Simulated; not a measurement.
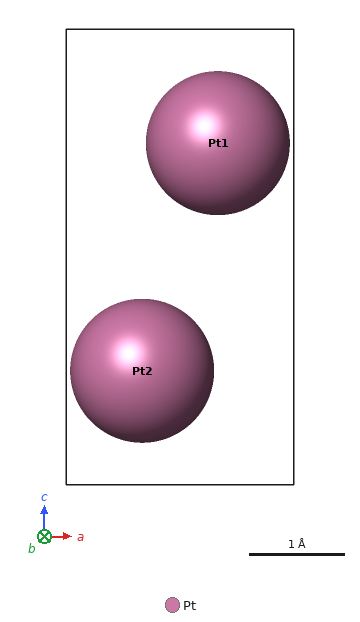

**Figure 1.** The input geometry (spheres-only view of the cell of the calculation, along the b axis; atoms are numbered from 1 in the order of the input). An atom can appear more than once, as a periodic image.

**Single-point calculation, with input and output: Pt**

Pt (P6₃/mmc, 2 atoms in the cell), computed with DFT LDA, scalar-relativistic, plane waves, PAW, no spin polarisation.

The structure derives from a Materials Project entry. Figures and captions count atoms from 1; the log counts them from 0 in places.

**The input**
```yaml
crystal:
  lattice:
    - [2.7606656158, 0.0, 0.0]
    - [-1.3803328079, 2.3908065546, 0.0]
    - [0.0, 0.0, 4.792134]
  atoms:
    - { symbol: Pt, position: [0.66666667, 0.33333333, 0.75] }
    - { symbol: Pt, position: [0.33333333, 0.66666667, 0.25] }
basis:
  ecutwfc: 420
kpoints:
  mp_grid: { grid: [6, 6, 4] }
hamiltonian:
  xc: lda
scf:
  occupations: { method: gaussian, width: 0.1 }
output:
  forces: true
  stress: true
  eigenvalues: true
```

Run on 2 threads of Intel Xeon @ 2.50GHz (Skylake/Cascade Lake), 96 GiB of memory available, shared host.

Launch command:
```bash
dft run input.yaml --threads 2 --pin off --max-ram 5120MiB --backend cpu --events-out ev --progress --plain --runs-dir out
```

**The program's output**
```
Engine: dft, x86_64-unknown-linux-gnu
Pseudopotentials: kind: paw
Pseudopotential: Pt, paw, valence charge 18, recommended cutoff 420 eV (normal), Pt.paw
Functional definition: SPW92
  exchange = slater_x
  correlation = pw_c
Crystal: 2 atoms, lattice volume = 31.629 Å³
Basis set: ecut = 420 eV, 623 PW (Γ)
Bands: 22, of which v1, the nominal top of the filled ones, is band 18 counted from 1 (17 counted from 0)
Symmetry: 24 space group operations
Space group: P63/mmc (ITA 194), of the structure as read, at distance tolerance 3.2e-5 Å
k-points: 21 of 144
Non-local potential: Pt, projectors of the file, l = 0: 3, l = 1: 2, l = 2: 2, l = 3: 1
PAW form: soft (Blöchl's): semilocal exchange-correlation on the pseudo side does not see the compensation charge
PAW frozen core: Pt, regenerated for the run's functional, and the local potential with it (the file was generated under x = pbe(κ = 0.804, μ = 0.2195149727645171), c = pbe(β = 0.06672455060314922))
PAW one-centre angular grid: Pt, 590 points (default); XC on 64 Gauss nodes
Initial density: superposition of atomic densities (neutral atoms: chi_scale 0, normalization atom), corrected by the library's trained network
Initial wavefunctions: pseudopotential atomic-orbital guess
Functional: x = slater, c = lda
SCF iter   1: F=—  HF=-24489.829075 eV  |F-HF|=—  |Δ(HF+E_count)|=         —  Δρ=9.78e-3  dr2=1.56e-2  ethr=1.77e-3  ⟨swp⟩=4.9  Hψ=1780  notcnv=0
preconditioner: auto → Kerker (q_TF=auto, 2.788 Å⁻¹)  [metal: Δε(μ)=0.067 eV  Ē_g=8.967 eV  σ=0.100 eV  W_gap=0.36  n_scr=10 (ndim 8)  ℏωp=29.5 eV  f_vac=0.000  D(μ)=4.85/eV (n_scr^D=86)]
SCF iter   2: F=—  HF=-24489.826953 eV  |F-HF|=—  |Δ(HF+E_count)|=   2.12e-3  Δρ=5.04e-3  dr2=4.02e-3  ethr=4.34e-5  ⟨swp⟩=2.1  Hψ=775  notcnv=0
SCF iter   3: F=—  HF=-24489.825889 eV  |F-HF|=—  |Δ(HF+E_count)|=   1.06e-3  Δρ=5.35e-4  dr2=4.37e-5  ethr=1.12e-5  ⟨swp⟩=2.2  Hψ=671  notcnv=0
SCF iter   4: F=—  HF=-24489.825886 eV  |F-HF|=—  |Δ(HF+E_count)|=   3.20e-6  Δρ=9.35e-5  dr2=2.18e-6  ethr=1.21e-7  ⟨swp⟩=2.4  Hψ=798  notcnv=0
iter 5 did not close the SCF: its close was put off for the readings that it lacked (scf_convergence_deferred on its scf_iter line)
SCF iter   5: F=-24489.825885 eV  HF=-24489.825885 eV  |F-HF|=2.80e-8  |Δ(HF+E_count)|=   3.37e-7  Δρ=1.91e-5  dr2=8.00e-8  ethr=6.06e-9  ⟨swp⟩=2.0  Hψ=619  notcnv=0
SCF iter   6: F=-24489.825885 eV  HF=-24489.825885 eV  |F-HF|=1.30e-9  |Δ(HF+E_count)|=   1.66e-8  Δρ=4.12e-6  dr2=3.91e-9  ethr=2.22e-10  ⟨swp⟩=2.6  Hψ=1685  notcnv=0
SCF 1 converged in 6 iterations: F = -24489.825885 eV  dr2 = 3.91e-9
  greatest PAW one-centre occupation: 1.000 electrons in one spin orbital (limit 2), on the Pt atom at site 1 (counted from 0), in its partial waves of l = 0
```

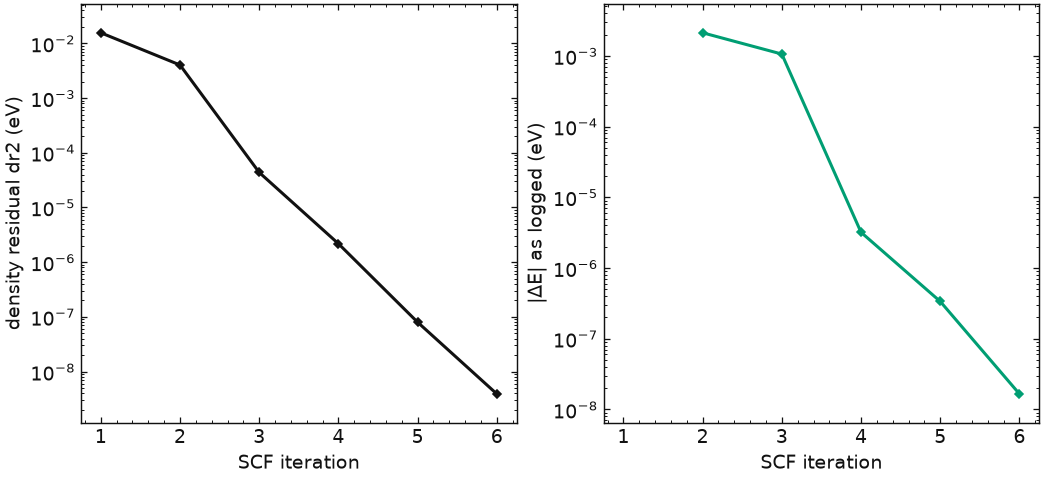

**Figure 2.** Convergence of the self-consistent field: density residual dr2 and size of the energy change against the SCF iteration. The residual falls at every step.

```
SCF converged after 6 iterations
Free energy (F): -24489.825885 eV
Harris-Foulkes:  -24489.825885 eV  (|F-HF|=1.30e-9)
Internal energy: -24489.801332 eV  (E = F + TS)
E sigma→0 (E₀):  -24489.813609 eV
Entropy (-TS):   -0.024553 eV (-12.277 meV/atom)
Fermi energy:    21.517432 eV
--- Per-component energies (eV) ---
  E_band       = -315.021099
  E_kinetic    = 1273.482980
  E_local      = -3066.932947  (includes V_loc(G=0)·N_el)
  E_nonlocal   = 413.728734
  E_hartree    = 1128.866369
  E_xc         = -519.568087
  E_vxc        = -603.902798  (∫ρ·V_xc dr)
  E_paw        = -18354.915695  (= ΣΔE_a)
  E_vpaw       = -589.128028  (= ΣTr[D̂ρ^β])
  E_aug_tail   = 0.000354  (compensation charges beyond the density's cutoff)
  E_ewald      = -5365.390779
  E_core_change = 0.927739  (= ΣΔE_core)
  E_smearing   = -0.024553  (= −TS)
  E_closure    = 0.000000  (closes the sum)
  Σ components = -24489.825885   (vs F -24489.825885, Δ=0.00e0)
--- Forces (eV/Å), atoms counted from 1 ---
  atom   1  Pt     0.00000000     0.00000000    -0.00000000
  atom   2  Pt     0.00000000    -0.00000000     0.00000000
  max |Σ_I F_I| component: 9.25e-18 eV/Å
--- Stress (GPa, compression-positive) ---
      -15.906631       0.000000      -0.000000
        0.000000     -15.906631      -0.000000
       -0.000000      -0.000000     -17.734253
  P = ⅓ Tr σ = -16.5158 GPa (-165.158 kbar)
--- Band table (eV; the first three rows and the last of 21) ---
  k-point 0: bands = ["-76.8799", "-76.8610", "-31.0929", "-30.8356", "-30.8356", "-30.7958", "-30.7958", "-30.7655", "11.8138", "14.4832", "17.5745", "18.1659", "18.1659", "18.5316", "18.5316", "19.7477", "19.7477", "20.7964", "21.3355", "21.3355", "26.1339", "36.7176"]
  k-point 1: bands = ["-76.8771", "-76.8638", "-31.0457", "-30.8298", "-30.8298", "-30.8142", "-30.8016", "-30.8016", "12.3339", "14.3661", "17.4652", "18.1130", "18.1130", "18.3924", "18.3924", "19.0213", "20.1024", "20.1024", "21.2146", "21.2146", "28.9300", "35.7035"]
  k-point 2: bands = ["-76.8705", "-76.8705", "-30.9308", "-30.9308", "-30.8157", "-30.8157", "-30.8157", "-30.8157", "13.5632", "13.5632", "17.5579", "17.5579", "18.1688", "18.1688", "18.1688", "18.1688", "20.7623", "20.7623", "20.7623", "20.7623", "33.4264", "33.4264"]
  k-point 20: bands = ["-76.8440", "-76.8440", "-31.1124", "-31.1124", "-31.0805", "-31.0805", "-30.8444", "-30.8444", "16.4524", "16.4524", "17.0913", "17.0913", "17.9360", "17.9360", "19.1758", "19.1758", "21.3592", "21.3592", "28.0107", "28.0107", "28.1334", "28.1334"]
```

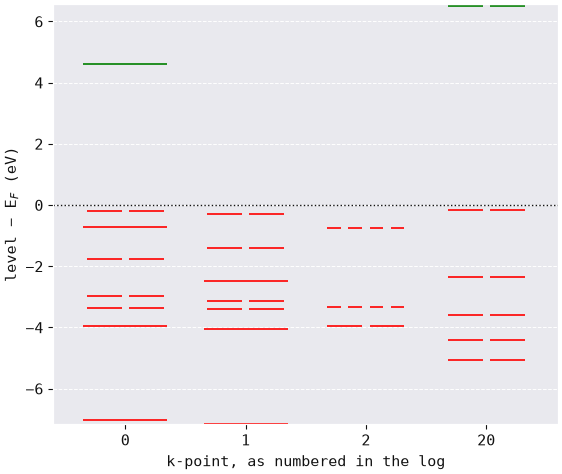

**Figure 3.** Kohn–Sham levels near the Fermi level (dotted) at the few k-points that the log prints; levels within 0.02 eV of each other stand side by side. The system is metallic on the full mesh.

**Results in brief**

- outcome: converged
- space group (tolerance 0.01 Å): P6₃/mmc (194)
- electrons treated: 36
- free energy: −24489.8259 eV
- Fermi energy: 21.517 eV
- gap on the k-point mesh: none (metallic)
- pressure: −16.52 GPa
- largest force (length of the vector): under 0.001 eV/Å
- wall time: 0.83 s (CPU time 1.3 s)
- peak memory: 0.33 GiB

**Notes**

Spin–orbit coupling is left out, which matters for Pt. The cell is under a tension of 16.5 GPa at this level, so it is not at its equilibrium volume.
